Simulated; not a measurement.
# BaSrYNbO6 (F-43m): the gap up the ladder of methods

Wanted: a ladder of band gaps for BaSrYNbO6 (F-43m), cheapest first.

Calculated with an electronic-structure code; density functionals, hybrids and G0W0, plane waves, PAW.

## (1) Set-up

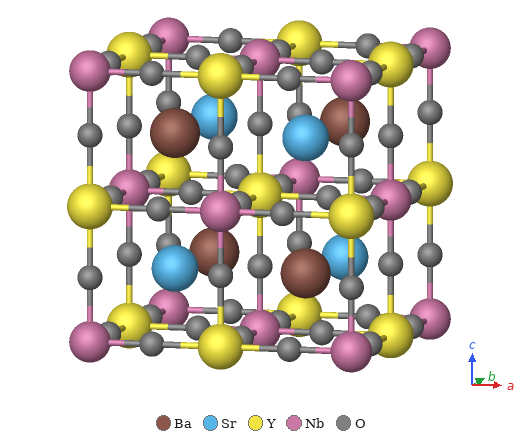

The starting structure, seen slightly off an axis (barium brown, strontium blue, yttrium yellow, niobium pink, oxygen grey). This picture shows the conventional cell, with its axes. Some periodic images of atoms are drawn too.

The cell and positions are those that the Materials Project relaxed with its own functionals (PBE, PBE+U or r2SCAN), kept fixed. At the settings of the band run the largest force is still 0.29 eV/Å. Spin-orbit coupling is left out unless a step names it.

## (2) LDA on the 6×6×6 mesh

This step: DFT, LDA, plane waves, PAW; PAW set soft_1.

Input file input.yaml:

```yaml
crystal:
  lattice:
    - [0.0, 4.25246443, 4.25246443]
    - [4.25246443, 0.0, 4.25246443]
    - [4.25246443, 4.25246443, 0.0]
  atoms:
    - { symbol: Ba, position: [0.25, 0.25, 0.25] }
    - { symbol: Sr, position: [0.75, 0.75, 0.75] }
    - { symbol: "Y", position: [0.5, 0.5, 0.5] }
    - { symbol: Nb, position: [0.0, 0.0, 0.0] }
    - { symbol: O, position: [0.76289763, 0.23710237, 0.23710237] }
    - { symbol: O, position: [0.23710237, 0.76289763, 0.76289763] }
    - { symbol: O, position: [0.76289763, 0.76289763, 0.23710237] }
    - { symbol: O, position: [0.23710237, 0.23710237, 0.76289763] }
    - { symbol: O, position: [0.23710237, 0.76289763, 0.23710237] }
    - { symbol: O, position: [0.76289763, 0.23710237, 0.76289763] }
kpoints:
  mp_grid: { grid: [6, 6, 6] }
  band_path:
    path:
      - [0.0, 0.0, 0.0]
      - [-0.5, -0.5, 0.0]
      - [-0.375, -0.375, 0.25]
      - [-0.375, 0.0, 0.375]
      - [0.0, 0.0, 0.5]
      - [-0.5, -0.25, 0.25]
    npoints: 1
hamiltonian:
  xc: lda
  pseudopotentials: { kind: paw, paw: { folder: soft_1 }, xc_functional: pbe }
scf:
  occupations: { method: fixed }
  n_extra_bands: 7
output:
  eigenvalues: true
  forces: true
  stress: true
  write_density: true
  write_potential: true
  elf: true
  volumetric_format: npy
```

Run with:

```
$ dft run input.yaml --threads 2 --pin off --max-ram 92160MiB --backend cuda --events-out ev --progress --plain --runs-dir out --devices 1 --max-vram 13GiB
```

Numbers of over 12 decimals in the logs are rounded to 6 here.

The log of the run:

```text
scf.n_extra_bands = 7 over 40 filled bands (N_el = 80.0): the run solves 47 bands
GPUs: using 1 of 1 available (devices: 1).
Engine: dft, x86_64-unknown-linux-gnu
Pseudopotentials: kind: paw
Pseudopotential: Ba, paw, valence charge 10, recommended cutoff 420 eV (normal), soft_1/Ba.paw
Pseudopotential: Sr, paw, valence charge 10, recommended cutoff 420 eV (normal), soft_1/Sr.paw
Pseudopotential: Y, paw, valence charge 11, recommended cutoff 420 eV (normal), soft_1/Y.paw
Pseudopotential: Nb, paw, valence charge 13, recommended cutoff 420 eV (normal), soft_1/Nb.paw
Pseudopotential: O, paw, valence charge 6, recommended cutoff 420 eV (normal), soft_1/O.paw
Functional definition: SPW92
  exchange = slater_x
  correlation = pw_c
device memory: the entry about to start is reckoned to put 3.2 GiB on a device that reports 37.5 GiB free (of which the cap on the GPU budget leaves the run 13.0 GiB)
GPU FFT provider: cuFFT
GPU libraries: cuBLAS 13.8.2, cuFFT 12.4.0, cuSOLVER 12.3.4
Crystal: 10 atoms, lattice volume = 153.798 Å³
Basis set: ecut = 420 eV, 2975 PW (Γ)
Bands: 47, of which v1, the nominal top of the filled ones, is band 40 counted from 1 (39 counted from 0)
Symmetry: 24 space group operations
Space group: F-43m (ITA 216), of the structure as read, at distance tolerance 5.4e-5 Å
k-points: 16 of 216 (time reversal used)
Non-local potential: Ba, projectors of the file, l = 0: 3, l = 1: 2, l = 2: 2, l = 3: 2
Non-local potential: Sr, projectors of the file, l = 0: 3, l = 1: 2, l = 2: 2
Non-local potential: Y, projectors of the file, l = 0: 3, l = 1: 2, l = 2: 2, l = 3: 1
Non-local potential: Nb, projectors of the file, l = 0: 3, l = 1: 2, l = 2: 2, l = 3: 1
Non-local potential: O, projectors of the file, l = 0: 2, l = 1: 2, l = 2: 1
PAW form: soft (Blöchl's): semilocal exchange-correlation on the pseudo side does not see the compensation charge
PAW frozen core: Ba, regenerated for the run's functional, and the local potential with it (the file was generated under x = pbe(κ = 0.804, μ = 0.219515), c = pbe(β = 0.066725))
PAW frozen core: Sr, regenerated for the run's functional, and the local potential with it (the file was generated under x = pbe(κ = 0.804, μ = 0.219515), c = pbe(β = 0.066725))
PAW frozen core: Y, regenerated for the run's functional, and the local potential with it (the file was generated under x = pbe(κ = 0.804, μ = 0.219515), c = pbe(β = 0.066725))
PAW frozen core: Nb, regenerated for the run's functional, and the local potential with it (the file was generated under x = pbe(κ = 0.804, μ = 0.219515), c = pbe(β = 0.066725))
PAW frozen core: O, regenerated for the run's functional, and the local potential with it (the file was generated under x = pbe(κ = 0.804, μ = 0.219515), c = pbe(β = 0.066725))
PAW one-centre angular grid: Ba, 194 points (default); XC on 64 Gauss nodes
PAW one-centre angular grid: Sr, 110 points (default); XC on 64 Gauss nodes
PAW one-centre angular grid: Y, 590 points (default); XC on 64 Gauss nodes
PAW one-centre angular grid: Nb, 590 points (default); XC on 64 Gauss nodes
PAW one-centre angular grid: O, 110 points (default); XC on 64 Gauss nodes
Initial density: superposition of atomic densities (chi_scale 0.1, normalization cell, long waves kept (reshape's long-wave potential 0.00 eV rms))
Initial wavefunctions: pseudopotential atomic-orbital guess
GPU buffer pool allocated for 91125 grid points (all kernels)
GPU transforms: local potential and band sums: pruned to the plane-wave sphere, on 45×45×45
Functional: x = slater, c = lda
SCF iter   1: F=—  HF=-20763.511888 eV  |F-HF|=—  |Δ(HF+E_count)|=         —  Δρ=6.67e-2  dr2=1.30e1  ethr=3.10e-3  ⟨swp⟩=6.7  Hψ=3008  notcnv=0  defer=63
preconditioner: auto → Resta (q_TF=auto, 2.447 Å⁻¹)  ε∞=4.3  [insulator: Δε(μ)=3.043 eV  Ē_g=13.356 eV  n_scr=26 (ndim 8)  ℏωp=24.3 eV  f_vac=0.000  ε∞_Penn≈4.3]
SCF iter   2: F=—  HF=-20760.436829 eV  |F-HF|=—  |Δ(HF+E_count)|=    3.08e0  Δρ=2.67e-2  dr2=1.39e0  ethr=3.10e-3  ⟨swp⟩=4.0  Hψ=1692  notcnv=0  defer=66
SCF iter   3: F=—  HF=-20760.201579 eV  |F-HF|=—  |Δ(HF+E_count)|=   2.35e-1  Δρ=1.30e-2  dr2=2.32e-1  ethr=1.74e-3  ⟨swp⟩=3.5  Hψ=1247  notcnv=0  defer=69
SCF iter   4: F=—  HF=-20760.178221 eV  |F-HF|=—  |Δ(HF+E_count)|=   2.34e-2  Δρ=8.25e-3  dr2=1.11e-1  ethr=2.90e-4  ⟨swp⟩=3.6  Hψ=1503  notcnv=0  defer=70
SCF iter   5: F=—  HF=-20760.158150 eV  |F-HF|=—  |Δ(HF+E_count)|=   2.01e-2  Δρ=1.53e-3  dr2=3.92e-3  ethr=1.39e-4  ⟨swp⟩=2.1  Hψ=1107  notcnv=0  defer=71
SCF iter   6: F=—  HF=-20760.158068 eV  |F-HF|=—  |Δ(HF+E_count)|=   8.23e-5  Δρ=6.49e-4  dr2=1.27e-3  ethr=4.90e-6  ⟨swp⟩=3.0  Hψ=1400  notcnv=0  defer=73
SCF iter   7: F=—  HF=-20760.157841 eV  |F-HF|=—  |Δ(HF+E_count)|=   2.26e-4  Δρ=1.28e-4  dr2=4.81e-5  ethr=1.59e-6  ⟨swp⟩=2.0  Hψ=1054  notcnv=0  defer=72
SCF iter   8: F=—  HF=-20760.157867 eV  |F-HF|=—  |Δ(HF+E_count)|=   2.58e-5  Δρ=1.46e-5  dr2=8.38e-7  ethr=6.02e-8  ⟨swp⟩=2.1  Hψ=1009  notcnv=0  defer=66
SCF iter   9: F=-20760.157867 eV  HF=-20760.157867 eV  |F-HF|=1.38e-8  |Δ(HF+E_count)|=   1.17e-7  Δρ=3.49e-6  dr2=3.00e-8  ethr=1.25e-10  ⟨swp⟩=24.1  Hψ=8222  notcnv=0
SCF 1 converged in 9 iterations: F = -20760.157867 eV  dr2 = 3.00e-8
[...]
device memory: the entry about to start is reckoned to put 2.2 GiB on a device that reports 37.5 GiB free (of which the cap on the GPU budget leaves the run 13.0 GiB)
NSCF: frozen V_eff on 6 k-points
SCF converged after 9 iterations
Free energy (F): -20760.157867 eV
Harris-Foulkes:  -20760.157867 eV  (|F-HF|=1.38e-8)
Internal energy: -20760.157867 eV  (E = F + TS)
E sigma→0 (E₀):  -20760.157867 eV
Fermi energy:    8.267410 eV
--- Per-component energies (eV) ---
  E_band       = -353.281256
  E_kinetic    = 2081.202619
  E_local      = -4539.007887  (includes V_loc(G=0)·N_el)
  E_nonlocal   = 779.267427
  E_hartree    = 1536.016607
  E_xc         = -1136.687977
  E_vxc        = -1235.715586  (∫ρ·V_xc dr)
  E_paw        = -14213.550714  (= ΣΔE_a)
  E_vpaw       = -511.069995  (= ΣTr[D̂ρ^β])
  E_aug_tail   = 0.004663  (compensation charges beyond the density's cutoff)
  E_ewald      = -5269.316067
  E_core_change = 1.913462  (= ΣΔE_core)
  E_smearing   = -0.000000  (= −TS)
  E_closure    = -0.000000  (closes the sum)
  Σ components = -20760.157867   (vs F -20760.157867, Δ=0.00e0)
--- Forces (eV/Å), atoms counted from 1 ---
  atom   1  Ba    -0.00000000     0.00000000     0.00000000
  atom   2  Sr     0.00000000    -0.00000000     0.00000000
  atom   3  Y      0.00000000    -0.00000000    -0.00000000
  atom   4  Nb     0.00000000    -0.00000000     0.00000000
  atom   5  O     -0.45309866    -0.00000000     0.00000000
  atom   6  O      0.45309866     0.00000000     0.00000000
  atom   7  O     -0.00000000     0.00000000     0.45309866
  atom   8  O      0.00000000    -0.00000000    -0.45309866
  atom   9  O      0.00000000    -0.45309866    -0.00000000
  atom  10  O     -0.00000000     0.45309866     0.00000000
  max |Σ_I F_I| component: 1.71e-16 eV/Å
--- Stress (GPa, compression-positive) ---
      -10.930610       0.000000      -0.000000
        0.000000     -10.930610       0.000000
       -0.000000       0.000000     -10.930610
  P = ⅓ Tr σ = -10.9306 GPa (-109.306 kbar)
--- Band table (eV; the first three rows and the last of 16) ---
  k-point 0: bands = [... 36 lower, 7.9603, 8.2674, 8.2674, 8.2674, 11.1328, 11.1328, 11.1328, 12.6783, ... 3 higher]
  k-point 1: bands = [... 36 lower, 7.7813, 8.1293, 8.1293, 8.2018, 11.3294, 11.3763, 11.3763, 13.0828, ... 3 higher]
  k-point 2: bands = [... 36 lower, 7.5011, 7.8530, 7.8530, 8.0354, 11.7623, 11.8107, 11.8107, 13.8368, ... 3 higher]
  k-point 15: bands = [... 36 lower, 7.4925, 7.5162, 7.6612, 8.0500, 11.5819, 12.2377, 12.5231, 14.5292, ... 3 higher]
```

It took 14 s on 1 × NVIDIA H100 80GB HBM3 (shared by 6 runs) with 2 threads of AMD EPYC 7R13 (Zen 3), shared host; peak memory 1 GiB.

In the SCF lines HF is the Harris–Foulkes energy and dr2 the Hartree energy of the density residual, in eV; the loop may stop once dr2 is under the threshold and the program's other checks hold. Hψ counts applications of the Hamiltonian.

Numbers from this step:

```yaml
pressure: -10.93 GPa
gap: 2.865 eV
valence_top_at: Γ
conduction_bottom_at: Γ
least_direct_gap: 2.865 eV
```

The gap is direct, at Γ. The pressure of -11 GPa says that this functional would shrink the cell; it is kept.

## (3) PBEsol on the 6×6×6 mesh

This step: DFT, PBEsol, plane waves, PAW; PAW set soft_1.

input.yaml: that of step 2 with these lines changed.

```diff
@@ -28,3 +28,3 @@
 hamiltonian:
-  xc: lda
+  xc: pbesol
   pseudopotentials: { kind: paw, paw: { folder: soft_1 }, xc_functional: pbe }
@@ -37,5 +37 @@
   stress: true
-  write_density: true
-  write_potential: true
-  elf: true
-  volumetric_format: npy
```

The log of the run:

```text
[...]
GPUs: using 1 of 1 available (devices: 1).
[...]
GPU FFT provider: cuFFT
GPU libraries: cuBLAS 13.8.2, cuFFT 12.4.0, cuSOLVER 12.3.4
Crystal: 10 atoms, lattice volume = 153.798 Å³
Basis set: ecut = 420 eV, 2975 PW (Γ), exchange–correlation on 90×90×90 points (8 copies of the dense FFT grid, shifted against one another)
Bands: 47, of which v1, the nominal top of the filled ones, is band 40 counted from 1 (39 counted from 0)
Symmetry: 24 space group operations
[...]
k-points: 16 of 216 (time reversal used)
[...]
GPU buffer pool allocated for 91125 grid points (all kernels)
[...]
SCF iter   1: F=—  HF=-21029.684863 eV  |F-HF|=—  |Δ(HF+E_count)|=         —  Δρ=6.67e-2  dr2=1.29e1  ethr=3.10e-3  ⟨swp⟩=6.6  Hψ=3153  notcnv=0  defer=63
[...]
atom   5  O     -0.37340896    -0.00000000     0.00000000
  atom   6  O      0.37340896     0.00000000     0.00000000
  atom   7  O     -0.00000000     0.00000000     0.37340896
  atom   8  O      0.00000000    -0.00000000    -0.37340896
  atom   9  O      0.00000000    -0.37340896    -0.00000000
  atom  10  O     -0.00000000     0.37340896     0.00000000
  max |Σ_I F_I| component: 1.11e-16 eV/Å
--- Stress (GPa, compression-positive) ---
       -7.219996       0.000000      -0.000000
        0.000000      -7.219996       0.000000
       -0.000000       0.000000      -7.219996
  P = ⅓ Tr σ = -7.2200 GPa (-72.200 kbar)
--- Band table (eV; the first three rows and the last of 16) ---
  k-point 0: bands = [... 36 lower, 8.2017, 8.5073, 8.5073, 8.5073, 11.4012, 11.4012, 11.4012, 12.9838, ... 3 higher]
  k-point 1: bands = [... 36 lower, 8.0216, 8.3696, 8.3696, 8.4419, 11.5972, 11.6429, 11.6429, 13.3889, ... 3 higher]
  k-point 2: bands = [... 36 lower, 7.7420, 8.0939, 8.0939, 8.2759, 12.0280, 12.0748, 12.0748, 14.1361, ... 3 higher]
  k-point 15: bands = [... 36 lower, 7.7349, 7.7594, 7.9038, 8.2909, 11.8488, 12.4996, 12.7819, 14.7697, ... 3 higher]
[key lines of the parts left out:]
SCF converged after 9 iterations
Free energy (F): -21026.595446 eV
Fermi energy:    8.507289 eV
```

Wall time 13 s (1 × NVIDIA H100 80GB HBM3 (shared by 6 runs) with 2 threads); peak memory 0.99 GiB; 15 s of CPU time.

This step gave:

| Quantity | Value |
| --- | --- |
| pressure | -7.220 GPa |
| gap | 2.894 eV |
| valence top at | Γ |
| conduction bottom at | Γ |
| least direct gap | 2.894 eV |

The gap stands +0.03 eV against LDA.

## (4) PBE on the 6×6×6 mesh

This step: DFT, PBE, plane waves, PAW; PAW set soft_1.

input.yaml: that of step 3 with these lines changed.

```diff
@@ -20,14 +20,10 @@
     path:
-      - [0.0, 0.0, 0.0]
-      - [-0.5, -0.5, 0.0]
-      - [-0.375, -0.375, 0.25]
-      - [-0.375, 0.0, 0.375]
-      - [0.0, 0.0, 0.5]
-      - [-0.5, -0.25, 0.25]
-    npoints: 1
+      - [[0.0, 0.0, 0.0], [-0.5, -0.5, 0.0], [-0.375, -0.375, 0.25]]
+      - [[-0.375, 0.0, 0.375], [0.0, 0.0, 0.0], [0.0, 0.0, 0.5], [-0.5, -0.25, 0.25], [-0.5, -0.5, 0.0]]
+    npoints: 10
 hamiltonian:
-  xc: pbesol
-  pseudopotentials: { kind: paw, paw: { folder: soft_1 }, xc_functional: pbe }
+  xc: pbe
+  pseudopotentials: { kind: paw, paw: { folder: soft_1 } }
 scf:
-  occupations: { method: fixed }
+  occupations: { method: fermi_dirac, width: 0.02 }
   n_extra_bands: 7
@@ -37 +33,5 @@
   stress: true
+  write_density: true
+  write_potential: true
+  elf: true
+  volumetric_format: npy
```

The log of the run:

```text
[...]
GPUs: using 1 of 1 available (devices: 1).
[...]
GPU FFT provider: cuFFT
GPU libraries: cuBLAS 13.8.2, cuFFT 12.4.0, cuSOLVER 12.3.4
Crystal: 10 atoms, lattice volume = 153.798 Å³
Basis set: ecut = 420 eV, 2975 PW (Γ), exchange–correlation on 90×90×90 points (8 copies of the dense FFT grid, shifted against one another)
[...]
k-point 0: bands = [... 36 lower, 8.3551, 8.6600, 8.6600, 8.6600, 11.6177, 11.6177, 11.6177, 13.2994, ... 3 higher]
  k-point 1: bands = [... 36 lower, 8.1776, 8.5254, 8.5254, 8.5958, 11.8083, 11.8517, 11.8517, 13.6627, ... 3 higher]
  k-point 2: bands = [... 36 lower, 7.9071, 8.2549, 8.2549, 8.4327, 12.2264, 12.2714, 12.2714, 14.3527, ... 3 higher]
  k-point 15: bands = [... 36 lower, 7.8963, 7.9273, 8.0619, 8.4477, 12.0496, 12.6776, 12.9472, 14.9647, ... 3 higher]
[key lines of the parts left out:]
SCF converged after 10 iterations
Free energy (F): -21315.397457 eV
Fermi energy:    10.138026 eV
P = ⅓ Tr σ = -2.6584 GPa (-26.584 kbar)
```

Elapsed: 15 s, on 1 × NVIDIA H100 80GB HBM3 (shared by 6 runs) with 2 threads; peak memory 1.1 GiB; 17 s of CPU time.

This step gave:

| Item | Value |
| --- | --- |
| pressure | -2.658 GPa |
| gap | 2.958 eV |
| valence top at | Γ |
| conduction bottom at | Γ |
| least direct gap | 2.958 eV |

The gap stands +0.09 eV against LDA.

## (5) PBE+SOC on the 6×6×6 mesh

Spin-orbit coupling can split or shift the edges; a non-collinear run measures by how much.

This step: DFT, PBE with spin-orbit coupling, plane waves, PAW; PAW set soft_1.

input.yaml: that of step 4 with these lines changed.

```diff
@@ -20,11 +20,18 @@
     path:
-      - [[0.0, 0.0, 0.0], [-0.5, -0.5, 0.0], [-0.375, -0.375, 0.25]]
-      - [[-0.375, 0.0, 0.375], [0.0, 0.0, 0.0], [0.0, 0.0, 0.5], [-0.5, -0.25, 0.25], [-0.5, -0.5, 0.0]]
-    npoints: 10
+      - [0.0, 0.0, 0.0]
+      - [-0.5, -0.5, 0.0]
+      - [-0.375, -0.375, 0.25]
+      - [-0.375, 0.0, 0.375]
+      - [0.0, 0.0, 0.5]
+      - [-0.5, -0.25, 0.25]
+    npoints: 1
 hamiltonian:
   xc: pbe
-  pseudopotentials: { kind: paw, paw: { folder: soft_1 } }
+  pseudopotentials: { kind: paw_fr, paw: { folder: soft_1 } }
 scf:
-  occupations: { method: fermi_dirac, width: 0.02 }
-  n_extra_bands: 7
+  occupations: { method: fixed }
+  n_extra_bands: 14
+magnetization:
+  noncollinear: true
+  spin_orbit: true
 output:
@@ -33,5 +40 @@
   stress: true
-  write_density: true
-  write_potential: true
-  elf: true
-  volumetric_format: npy
```

The log of the run:

```text
[...]
GPUs: using 1 of 1 available (devices: 1).
[...]
non-collinear run that drives no moment, with spin-orbit: no starting moment large enough to seed its density (crystal.atoms[].spin), no starting occupations that ask for one, no magnetisation constraint and no magnetic field, so the semilocal B_xc is pinned to zero
[...]
k-point 1: bands = [... 76 lower, 8.5300, 8.5303, 8.5940, 8.5940, 11.7905, 11.7905, 11.8241, 11.8253, ... 10 higher]
  k-point 2: bands = [... 76 lower, 8.2648, 8.2653, 8.4304, 8.4304, 12.2046, 12.2046, 12.2420, 12.2435, ... 10 higher]
  k-point 15: bands = [... 76 lower, 8.0614, 8.0627, 8.4449, 8.4457, 12.0456, 12.0464, 12.6724, 12.6737, ... 10 higher]
[key lines of the parts left out:]
SCF converged after 10 iterations
Magnetization: |M| = 0.0000 μB,  M = (+0.0000, +0.0000, +0.0000) μB
Free energy (F): -21322.505377 eV
Fermi energy:    8.663270 eV
P = ⅓ Tr σ = -2.6642 GPa (-26.642 kbar)
```

Elapsed: 11 s, on 1 × NVIDIA H100 80GB HBM3 (shared by 6 runs) with 2 threads; peak memory 1.2 GiB; 8.5 s of CPU time.

This step gave:

| Property | Result |
| --- | --- |
| pressure | -2.664 GPa |
| gap | 2.929 eV |
| valence top at | Γ |
| conduction bottom at | Γ |
| least direct gap | 2.929 eV |

The gap stands −0.03 eV against PBE.

## (6) r2SCAN on the 6×6×6 mesh

The meta-GGA depends on the orbitals through the kinetic-energy density, which usually opens the gap somewhat.

This step: DFT, r2SCAN, plane waves, PAW; PAW set soft_1.

input.yaml: that of step 5 with these lines changed.

```diff
@@ -28,10 +28,7 @@
 hamiltonian:
-  xc: pbe
-  pseudopotentials: { kind: paw_fr, paw: { folder: soft_1 } }
+  xc: r2scan
+  pseudopotentials: { kind: paw, paw: { folder: soft_1 } }
 scf:
   occupations: { method: fixed }
-  n_extra_bands: 14
-magnetization:
-  noncollinear: true
-  spin_orbit: true
+  n_extra_bands: 7
 output:
```

The log of the run:

```text
[...]
GPUs: using 1 of 1 available (devices: 1).
[...]
GPU FFT provider: cuFFT
GPU libraries: cuBLAS 13.8.2, cuFFT 12.4.0, cuSOLVER 12.3.4
Crystal: 10 atoms, lattice volume = 153.798 Å³
Basis set: ecut = 500 eV, 3839 PW (Γ), exchange–correlation on 180×180×180 points (64 copies of the dense FFT grid, shifted against one another)
[...]
k-point 0: bands = [... 36 lower, 8.0140, 8.3407, 8.3407, 8.3407, 11.7355, 11.7355, 11.7355, 13.5778, ... 3 higher]
  k-point 1: bands = [... 36 lower, 7.8375, 8.2074, 8.2074, 8.2747, 11.9218, 11.9601, 11.9601, 13.8667, ... 3 higher]
  k-point 2: bands = [... 36 lower, 7.5636, 7.9361, 7.9361, 8.1068, 12.3280, 12.3674, 12.3674, 14.5747, ... 3 higher]
  k-point 15: bands = [... 36 lower, 7.5521, 7.6063, 7.7199, 8.1278, 12.1471, 12.7585, 13.0202, 15.2619, ... 3 higher]
[key lines of the parts left out:]
SCF converged after 10 iterations
Free energy (F): -21372.497988 eV
Fermi energy:    8.340673 eV
P = ⅓ Tr σ = -5.4266 GPa (-54.266 kbar)
```

The job ended after 8.4 s (1 × NVIDIA H100 80GB HBM3 (shared by 6 runs) with 2 threads; peak memory 1.2 GiB).

This step gave:

| Quantity | Value |
| --- | --- |
| pressure | -5.427 GPa |
| gap | 3.395 eV |
| valence top at | Γ |
| conduction bottom at | Γ |
| least direct gap | 3.395 eV |

The gap stands +0.53 eV against LDA.

(Continued in part 2 of 2.)

[Paths, hosts, dates, memory and timing lines, banners, echoed tables and standing remarks are left out of the program output.]

[Logs are printed without paths, hosts, clocks, repeated set-up lines and the standing remarks that a program may print on its own settings, such as how far it seeks lower states.]

[Runs of the session that timed out or met a known fault of the program may be left out.]

[Cells called generated may have been cut or substituted from an entry of the Crystallography Open Database or the Materials Project.]

[Hosts, paths, dates, database ids (printed as entryN), source tags and the programs' standing remarks are cut or masked in the printed files.]
